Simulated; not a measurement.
# How the lattice of HfO₂ takes up heat

HfO₂ in the monoclinic space group P2₁/c, with a = 5.097 Å, b = 5.178 Å, c = 5.272 Å and β = 99.6°. The phonons behind the curve were computed with PBEsol by linear response on a 2 × 2 × 2 mesh of wavevectors (a plane-wave cutoff of 420 eV and 4 × 4 × 4 k-points), at the computed lattice constants.

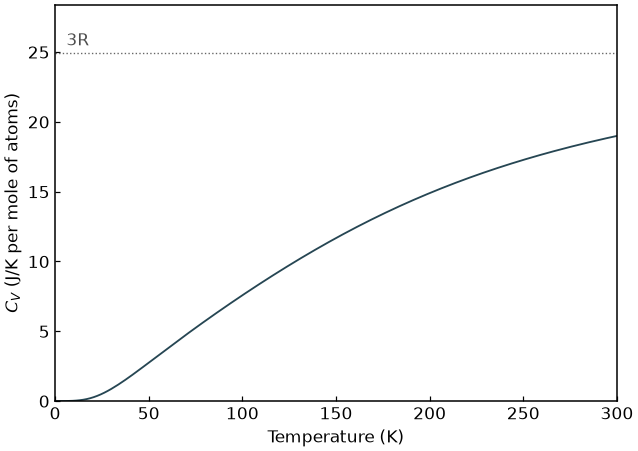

At 300 K the heat capacity is 19.0 J/K per mole of atoms, 76 % of the classical 3R = 24.9. Half of 3R is reached at 161 K. The highest phonon frequency is 786 cm⁻¹, which corresponds to 1130 K: far below that temperature the stiffest modes are hardly excited. The calculation is harmonic and at constant volume, so a measured heat capacity at constant pressure lies somewhat higher at high temperature.

The run (DFPT phonons, PBEsol, HfO2, 12 atoms, k-mesh 4×4×4, cutoff 420 eV, q-mesh 2×2×2) took 13 s on 1 × NVIDIA GB200 (shared by up to 2 runs) with 16 threads of Arm Neoverse V2, shared host.
